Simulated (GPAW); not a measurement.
# CaSi2 (P-3m1): the Si K absorption edge, part 3 of 3

How does the Si K edge of CaSi2 (P-3m1) move when the bonds are compressed or stretched?

GPAW 26.7.0; X-ray absorption from dipole matrix elements to empty bands, plane-wave PAW LDA.

So far. Step 4 (Spectrum with XCH, Si atom 2): The total-energy difference is 1843.49 eV. One term is added: -14.86 eV, since the hole is spin-paired here and a spin-polarised one costs that much less in the free atom (computed apart). The photon energy is then 1828.63 eV. The tabulated edge of the element is 1839 eV. The functional leaves an error in such absolute values: in the free atom LDA prices this hole 7.8 eV below PBE (computed apart), and PBE is itself good to a few eV.

### 8. Spectrum with XCH, Si atom 2

Shorter bonds are expected to push antibonding states and scattering resonances up, and longer ones down; the cell is scaled to test that.

Changed against the first core-hole run: volume scale from 1 to 0.97.

xas.py

```python
import numpy as np
from ase import Atoms
from ase.parallel import parprint, paropen
from gpaw import GPAW, PW, FermiDirac, Mixer, MixerDif, setup_paths
from gpaw.test import gen
setup_paths.insert(0, '.')
gen('Si', name='fch1s', xcname='LDA', corehole=(1, 0, 1), write_xml=True)
from gpaw.mpi import world
world.barrier()

atoms = Atoms('Ca3Si6',
    cell=[[3.81110845, 0, 5.14747116],
     [-1.90555423, 3.30051674, 5.14747116],
     [-1.90555423, -3.30051674, 5.14747116]],
    scaled_positions=[[0, 0, 0],
     [0.33333333, 0.33333333, 0.33333333],
     [0.66666667, 0.66666667, 0.66666667],
     [0.53333333, 0.2, 0.86666667],
     [0.86666667, 0.53333333, 0.2],
     [0.2, 0.86666667, 0.53333333],
     [0.13333333, 0.46666667, 0.8],
     [0.46666667, 0.8, 0.13333333],
     [0.8, 0.13333333, 0.46666667]],
    pbc=True)
atoms.calc = calc = GPAW(legacy_gpaw=True, mode=PW(430), xc='LDA', setups={3: 'fch1s'},
    kpts={'size': (4, 4, 4), 'gamma': True}, occupations=FermiDirac(0.1),
    charge=-1, mixer=Mixer(0.1, 5, 50), maxiter=150,
    convergence={'density': 0.0001}, txt='scf.txt')
energy = atoms.get_potential_energy() + calc.get_reference_energy()
ef = calc.get_fermi_level()
out = dict(energy=energy, fermi=ef, forces=atoms.get_forces().tolist())
parprint(f'all-electron energy {energy:.4f} eV, Fermi level {ef:.4f} eV')
ev = np.array([[calc.get_eigenvalues(k, s) for k in range(len(calc.get_ibz_k_points()))] for s in range(calc.get_number_of_spins())])
out['homo'], out['lumo'], out['counts'] = ev[ev < ef].max(), ev[ev > ef].min(), sorted(set((ev < ef).sum((0, 2)).tolist()))
out['filled'] = (ev[:, 0] < ef).sum(1).tolist()

from ase.units import Ha
from gpaw.xas import dipole_matrix_elements
nb = int(calc.get_number_of_electrons() / 2) + 118
top, nb = nb, nb + 8 + nb // 12
nscf = calc.fixed_density(kpts={'size': (4, 4, 4), 'gamma': True}, nbands=nb,
    convergence={'bands': top, 'eigenstates': 1e-5}, maxiter=60, txt='nscf.txt')
cell = atoms.cell.array
ops = [cell.T @ U.T @ np.linalg.inv(cell.T) for U in nscf.wfs.kd.symmetry.op_scc]
E = np.arange(-6, 34, 0.1)
fwhm = np.interp(E, [4, 25], [0.9, 3.5])
Y, X, zero, highest = 0, 0, 1e9, 1e9
for spin in range(nscf.get_number_of_spins()):
    wfs = nscf.wfs
    A = dipole_matrix_elements(wfs.setups[3])
    eps = np.zeros((wfs.kd.nibzkpts, nb))
    d = np.zeros((3, A.shape[1], wfs.kd.nibzkpts, nb), complex)
    for kpt in wfs.kpt_u:
        if kpt.s == spin and 3 in kpt.P_ani:
            eps[kpt.k] = kpt.eps_n * Ha
            d[:, :, kpt.k] = (kpt.weight * wfs.nspins / 2) ** 0.5 * np.inner(A, kpt.P_ani[3])
    world.sum(eps)
    world.sum(d)
    T = np.einsum('amkn,bmkn->abkn', d, d.conj()).real
    T = sum(np.einsum('ai,ijkn,bj->abkn', R, T, R) for R in ops) / len(ops)
    empty = eps > ef
    zero, highest = min(zero, eps[empty].min()), min(highest, eps[:, top - 1].min())
    lines = [(eps, T, empty)] if spin == 0 else lines + [(eps, T, empty)]
for eps, T, empty in lines:
    f = np.einsum('aakn->akn', T).reshape(3, -1)
    x = eps.ravel() - zero
    w = np.interp(x, E, fwhm) / 2.35482
    g = np.exp(-0.5 * ((E[:, None] - x) / w) ** 2) / (w * (2 * np.pi) ** 0.5)
    Y = Y + (f * empty.ravel()) @ g.T
    X = X + (f * ~empty.ravel()) @ g.T
out.update(E=E.round(2).tolist(), xas=Y.tolist(), xes=X.tolist(), zero=zero, valid=highest - zero, nk=len(eps), nb=nb)
for i in range(0, len(E), 10):
    parprint(f'{E[i]:7.2f}', *(f'{v:10.3e}' for v in Y[:, i]))
import json
with paropen('out.json', 'w') as f:
    json.dump(out, f)
```

Command:

```bash
$ OMP_NUM_THREADS=1 mpirun -n 2 gpaw python xas.py
```

Numbers of over 12 decimals in the logs are rounded to 6 here.

Log:

```text
Input parameters:
  charge: -1
  convergence: {density: 0.0001}
  kpts: {gamma: True,
         size: (4, 4, 4)}
  maxiter: 150
  mixer: {backend: pulay,
          beta: 0.1,
          method: separate,
          nmaxold: 5,
          weight: 50}
  mode: {ecut: 430.0,
         name: pw}
  occupations: {fixmagmom: False,
                name: fermi-dirac,
                width: 0.1}
  setups: {3: fch1s}

Initialize ...

[...]
*p    :     0.468798
*d    :     0.000000
--------------------------------

Diagonalizing with gridspacing h=0.050

state   all-electron     PAW
-------------------------------
3s:      -0.832237    -0.832487
3p:      -0.531202    -0.531501
*d:                   -0.147046
*f:                   -0.019078
-------------------------------
all-electron energy -100754.1493 eV, Fermi level 6.5801 eV
[...]
32.00  3.517e-06  3.521e-06  4.141e-06
  33.00  3.011e-06  3.029e-06  3.688e-06
[key lines of the parts left out:]
Converged after 19 iterations.
Dipole moment: (-0.056010, -0.068347, 0.365608) |e|*Ang
Free energy:    -56.277998
Fermi level: 6.58014
```

It took 4.9 min on 2 MPI ranks of Arm Neoverse V1, shared host; peak memory 0.57 GiB.

| E (eV) | first run | this run |
| --- | --- | --- |
| -2.0 | 0.00 | 0.00 |
| -1.0 | 0.00 | 0.00 |
| 0.0 | 0.67 | 0.62 |
| 1.0 | 1.77 | 1.75 |
| 2.0 | 1.04 | 1.08 |
| 3.0 | 0.94 | 0.88 |
| 4.0 | 1.35 | 1.30 |
| 5.0 | 1.27 | 1.25 |
| 6.0 | 1.10 | 1.11 |
| 7.0 | 1.09 | 1.10 |
| 8.0 | 1.08 | 1.07 |
| 9.0 | 1.02 | 1.05 |
| 10.0 | 1.05 | 1.01 |
| 11.0 | 1.00 | 1.06 |
| 12.0 | 0.85 | 0.91 |
| 13.0 | 0.79 | 0.83 |
| 14.0 | 0.78 | 0.81 |
| 15.0 | 0.79 | 0.81 |
| 16.0 | 0.76 | 0.78 |
| 17.0 | 0.74 | 0.74 |
| 18.0 | 0.79 | 0.76 |
| 19.0 | 0.83 | 0.81 |
| 20.0 | 0.83 | 0.83 |
| 21.0 | 0.81 | 0.82 |
| 22.0 | 0.79 | 0.81 |
| 23.0 | 0.73 | 0.77 |
| 24.0 | 0.66 | 0.70 |
| 25.0 | 0.62 | 0.63 |
| 26.0 | 0.64 | 0.62 |
| 27.0 | 0.69 | 0.66 |
| 28.0 | 0.75 | 0.71 |

The scaled spectrum changes by 3 % r.m.s. The highest intensity below 16 eV goes from 0.9 eV (1.78) to 1.0 eV (1.75).

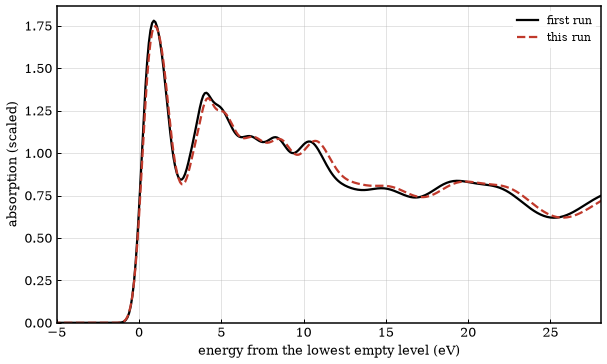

The effect of the change (volume scale from 1 to 0.97).

The photon energy of the zero moves by -0.02 eV.

### 9. Reference energy of the supercell

The cell and mesh change for the next run, so it gets a reference energy of its own.

The cell differs from the one that the last finished run ended in (a 6.405 → 6.659 Å, b 6.405 → 6.659 Å, c 6.405 → 6.659 Å).

scf.py

```python
import numpy as np
from ase import Atoms
from ase.parallel import parprint, paropen
from gpaw import GPAW, PW, FermiDirac, Mixer, MixerDif, setup_paths
from gpaw.test import gen
setup_paths.insert(0, '.')
gen('Si', name='nch1s', xcname='LDA', corehole=(1, 0, 0), write_xml=True)
from gpaw.mpi import world
world.barrier()

atoms = Atoms('Ca3Si6',
    cell=[[3.9621985, 0, 5.35154083],
     [-1.98109925, 3.43136455, 5.35154083],
     [-1.98109925, -3.43136455, 5.35154083]],
    scaled_positions=[[0, 0, 0],
     [0.33333333, 0.33333333, 0.33333333],
     [0.66666667, 0.66666667, 0.66666667],
     [0.53333333, 0.2, 0.86666667],
     [0.86666667, 0.53333333, 0.2],
     [0.2, 0.86666667, 0.53333333],
     [0.13333333, 0.46666667, 0.8],
     [0.46666667, 0.8, 0.13333333],
     [0.8, 0.13333333, 0.46666667]],
    pbc=True)
atoms.calc = calc = GPAW(legacy_gpaw=True, mode=PW(430), xc='LDA', setups={3: 'nch1s'},
    kpts={'size': (3, 3, 3), 'gamma': True}, occupations=FermiDirac(0.1),
    charge=0, mixer=Mixer(0.1, 5, 50), maxiter=150,
    convergence={'density': 0.0001}, txt='scf.txt')
energy = atoms.get_potential_energy() + calc.get_reference_energy()
ef = calc.get_fermi_level()
out = dict(energy=energy, fermi=ef, forces=atoms.get_forces().tolist())
parprint(f'all-electron energy {energy:.4f} eV, Fermi level {ef:.4f} eV')
ev = np.array([[calc.get_eigenvalues(k, s) for k in range(len(calc.get_ibz_k_points()))] for s in range(calc.get_number_of_spins())])
out['homo'], out['lumo'], out['counts'] = ev[ev < ef].max(), ev[ev > ef].min(), sorted(set((ev < ef).sum((0, 2)).tolist()))
out['filled'] = (ev[:, 0] < ef).sum(1).tolist()
import json
with paropen('out.json', 'w') as f:
    json.dump(out, f)
```

Command:

```bash
$ OMP_NUM_THREADS=1 mpirun -n 2 gpaw python scf.py
```

Log:

```text
Input parameters:
  convergence: {density: 0.0001}
  kpts: {gamma: True,
         size: (3, 3, 3)}
  maxiter: 150
  mixer: {backend: pulay,
          beta: 0.1,
          method: separate,
          nmaxold: 5,
          weight: 50}
  mode: {ecut: 430.0,
         name: pw}
  occupations: {fixmagmom: False,
                name: fermi-dirac,
                width: 0.1}
  setups: {3: nch1s}

Initialize ...

[...]
3s(2) :    -0.399754     1.114161
*s    :     0.600246
3p(2) :    -0.152955     1.005401
*p    :     0.847045
*d    :     0.000000
--------------------------------

Diagonalizing with gridspacing h=0.050

state   all-electron     PAW
-------------------------------
3s:      -0.399754    -0.399911
3p:      -0.152955    -0.153089
*d:                    0.032715
*f:                    0.069217
-------------------------------
all-electron energy -102596.7765 eV, Fermi level 5.2338 eV
[key lines of the parts left out:]
Converged after 20 iterations.
Dipole moment: (0.000000, -0.000000, 0.000000) |e|*Ang
Free energy:    -45.277360
Fermi level: 5.23377
```

Elapsed: 31 s, on 2 MPI ranks; peak memory 0.25 GiB; 62 s of CPU time.

Reference energy: -102596.777 eV with the cores included.

### 10. Spectrum with XCH, Si atom 2

Shorter bonds are expected to push antibonding states and scattering resonances up, and longer ones down; the cell is scaled to test that.

Changed against the first core-hole run: volume scale from 1 to 1.09; the field's mesh follows (4×4×4 to 3×3×3).

Edit xas.py of step 8 so:

```diff
@@ -11,5 +11,5 @@
 atoms = Atoms('Ca3Si6',
-    cell=[[3.81110845, 0, 5.14747116],
-     [-1.90555423, 3.30051674, 5.14747116],
-     [-1.90555423, -3.30051674, 5.14747116]],
+    cell=[[3.9621985, 0, 5.35154083],
+     [-1.98109925, 3.43136455, 5.35154083],
+     [-1.98109925, -3.43136455, 5.35154083]],
     scaled_positions=[[0, 0, 0],
@@ -25,3 +25,3 @@
 atoms.calc = calc = GPAW(legacy_gpaw=True, mode=PW(430), xc='LDA', setups={3: 'fch1s'},
-    kpts={'size': (4, 4, 4), 'gamma': True}, occupations=FermiDirac(0.1),
+    kpts={'size': (3, 3, 3), 'gamma': True}, occupations=FermiDirac(0.1),
     charge=-1, mixer=Mixer(0.1, 5, 50), maxiter=150,
@@ -38,3 +38,3 @@
 from gpaw.xas import dipole_matrix_elements
-nb = int(calc.get_number_of_electrons() / 2) + 118
+nb = int(calc.get_number_of_electrons() / 2) + 133
 top, nb = nb, nb + 8 + nb // 12
```

Command:

```bash
$ OMP_NUM_THREADS=1 mpirun -n 2 gpaw python xas.py
```

Log:

```text
Input parameters:
  charge: -1
  convergence: {density: 0.0001}
  kpts: {gamma: True,
         size: (3, 3, 3)}
  maxiter: 150
  mixer: {backend: pulay,
          beta: 0.1,
          method: separate,
          nmaxold: 5,
          weight: 50}
  mode: {ecut: 430.0,
         name: pw}
  occupations: {fixmagmom: False,
                name: fermi-dirac,
                width: 0.1}
  setups: {3: fch1s}

Initialize ...

[...]
*p    :     0.468798
*d    :     0.000000
--------------------------------

Diagonalizing with gridspacing h=0.050

state   all-electron     PAW
-------------------------------
3s:      -0.832237    -0.832487
3p:      -0.531202    -0.531501
*d:                   -0.147046
*f:                   -0.019078
-------------------------------
all-electron energy -100753.2180 eV, Fermi level 5.6311 eV
[...]
32.00  3.467e-06  3.463e-06  3.784e-06
  33.00  3.608e-06  3.597e-06  3.689e-06
[key lines of the parts left out:]
Converged after 23 iterations.
Dipole moment: (-0.044506, -0.005868, 0.350160) |e|*Ang
Free energy:    -55.354900
Fermi level: 5.63112
```

The job ended after 5.5 min (2 MPI ranks; peak memory 0.58 GiB; 11 min of CPU time).

| E (eV) | first run | this run |
| --- | --- | --- |
| -2.0 | 0.00 | 0.00 |
| -1.0 | 0.00 | 0.00 |
| 0.0 | 0.67 | 0.85 |
| 1.0 | 1.77 | 1.82 |
| 2.0 | 1.04 | 1.02 |
| 3.0 | 0.94 | 1.12 |
| 4.0 | 1.35 | 1.44 |
| 5.0 | 1.27 | 1.23 |
| 6.0 | 1.10 | 1.10 |
| 7.0 | 1.09 | 1.07 |
| 8.0 | 1.08 | 1.11 |
| 9.0 | 1.02 | 1.03 |
| 10.0 | 1.05 | 0.99 |
| 11.0 | 1.00 | 0.81 |
| 12.0 | 0.85 | 0.72 |
| 13.0 | 0.79 | 0.72 |
| 14.0 | 0.78 | 0.76 |
| 15.0 | 0.79 | 0.75 |
| 16.0 | 0.76 | 0.74 |
| 17.0 | 0.74 | 0.80 |
| 18.0 | 0.79 | 0.85 |
| 19.0 | 0.83 | 0.83 |
| 20.0 | 0.83 | 0.81 |
| 21.0 | 0.81 | 0.77 |
| 22.0 | 0.79 | 0.70 |
| 23.0 | 0.73 | 0.64 |
| 24.0 | 0.66 | 0.63 |
| 25.0 | 0.62 | 0.66 |
| 26.0 | 0.64 | 0.72 |
| 27.0 | 0.69 | 0.76 |
| 28.0 | 0.75 | 0.76 |

Against the first run the r.m.s. difference is 9 %. The highest intensity below 16 eV goes from 0.9 eV (1.78) to 0.8 eV (1.87).

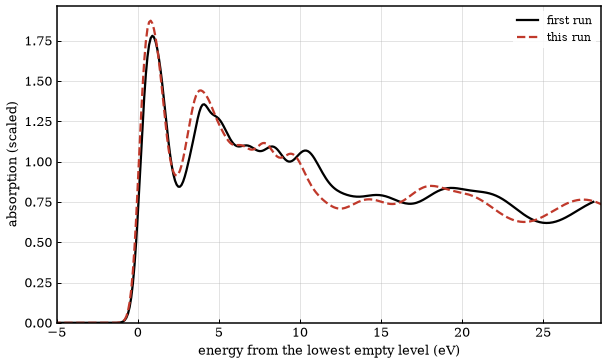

The effect of the change (volume scale from 1 to 1.09).

The photon energy of the zero moves by +0.07 eV.

### 11. The volumes side by side

| volume | nearest distance (Å) | shift of the zero (eV) | maximum 1 (eV above own zero) | maximum 2 (eV above own zero) |
| --- | --- | --- | --- | --- |
| 0.91 | 2.378 | -0.09 | 1.0 | 4.4 |
| 0.97 | 2.429 | -0.02 | 1.0 | 4.2 |
| 1 | 2.454 | +0.00 | 0.9 | 4.1 |
| 1.09 | 2.526 | +0.07 | 0.8 | 3.9 |

The curves, each shifted by its zero's change so that they share one photon-energy axis, counted from the zero at V × 1:

| E (eV) | V × 0.91 | V × 0.97 | V × 1 | V × 1.09 |
| --- | --- | --- | --- | --- |
| -2.0 | 0.00 | 0.00 | 0.00 | 0.00 |
| -1.0 | 0.01 | 0.01 | 0.00 | 0.00 |
| 0.0 | 0.79 | 0.65 | 0.67 | 0.72 |
| 1.0 | 1.68 | 1.75 | 1.77 | 1.84 |
| 2.0 | 0.99 | 1.06 | 1.04 | 1.06 |
| 3.0 | 0.84 | 0.89 | 0.94 | 1.09 |
| 4.0 | 1.22 | 1.30 | 1.35 | 1.44 |
| 5.0 | 1.18 | 1.25 | 1.27 | 1.25 |
| 6.0 | 1.11 | 1.11 | 1.10 | 1.10 |
| 7.0 | 1.09 | 1.09 | 1.09 | 1.08 |
| 8.0 | 1.05 | 1.07 | 1.08 | 1.11 |
| 9.0 | 1.06 | 1.04 | 1.02 | 1.03 |
| 10.0 | 0.97 | 1.01 | 1.05 | 1.00 |
| 11.0 | 1.06 | 1.06 | 1.00 | 0.82 |
| 12.0 | 1.01 | 0.90 | 0.85 | 0.73 |
| 13.0 | 0.90 | 0.83 | 0.79 | 0.72 |
| 14.0 | 0.88 | 0.81 | 0.78 | 0.76 |
| 15.0 | 0.85 | 0.81 | 0.79 | 0.75 |
| 16.0 | 0.82 | 0.78 | 0.76 | 0.74 |
| 17.0 | 0.77 | 0.74 | 0.74 | 0.80 |
| 18.0 | 0.75 | 0.76 | 0.79 | 0.85 |
| 19.0 | 0.78 | 0.82 | 0.83 | 0.83 |
| 20.0 | 0.82 | 0.83 | 0.83 | 0.81 |
| 21.0 | 0.82 | 0.82 | 0.81 | 0.77 |
| 22.0 | 0.82 | 0.81 | 0.79 | 0.71 |
| 23.0 | 0.81 | 0.77 | 0.73 | 0.65 |
| 24.0 | 0.77 | 0.69 | 0.66 | 0.63 |
| 25.0 | 0.69 | 0.63 | 0.62 | 0.66 |
| 26.0 | 0.64 | 0.62 | 0.64 | 0.71 |
| 27.0 | 0.63 | 0.66 | 0.69 | 0.76 |

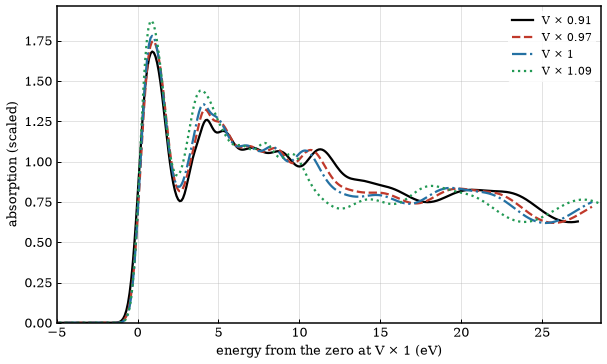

The edge at each volume, on one photon-energy scale.

### 12. Outcome

```json
{"absorber and edge": "Si K, atom 2 of the ground-state input (counted from 1)", "surroundings": "3 Si at 2.45 Å and 3 Ca at 3.04 Å (distorted octahedral, site symmetry 3m)", "highest intensity below 16 eV": "0.9 eV above the zero, height 1.78", "photon energy of the zero, with the added terms": "1828.6 eV (raw 1843.5 eV; LDA puts this hole about 8 eV below PBE, itself good to a few eV)"}
```

In words: From V × 0.91 to V × 1.09 the nearest distance grows by 0.147 Å and the zero moves by +0.16 eV. Above their own zero, the maxima move from 1.0 to 0.8 eV and from 4.4 to 3.9 eV. The Si K edge of atom 2, with 3 Si at 2.45 Å and 3 Ca at 3.04 Å (distorted octahedral, site symmetry 3m), has its highest intensity of the first 16 eV at 0.9 eV above the zero, near 1830 eV in photon energy (LDA puts this hole about 8 eV below PBE, itself good to a few eV), 1.8 times the mean level of the first 20 eV (Gaussian full width 0.9 eV up to 4 eV, rising linearly to 3.5 eV at 25 eV). At the Si K edge of atom 2 polarisation matters most near 5.2 eV, where the curves differ by 0.5 on this scale. The mesh is coarse (0.29 Å⁻¹ between points), so small maxima may be mesh ripples. The structure is a published determination, not relaxed.

[Banner, clock and machine lines of the logs are left out without a mark of their own.]

[Logs are printed without paths, hosts, clocks, repeated set-up lines and the standing remarks that a program may print on its own settings, such as how far it seeks lower states.]

[Hosts, paths, dates, database ids (printed as entryN), source tags and the programs' standing remarks are cut or masked in the printed files.]

[Lists of maxima count a maximum above −3 eV only where it reaches 4 % of the highest in the window and stands out from its surroundings by 2 % of it (1.5 % where it reaches 55 %); shoulders and weaker maxima are passed over, and of the rest the first, up to two pre-edge ones and the few strongest are named.]
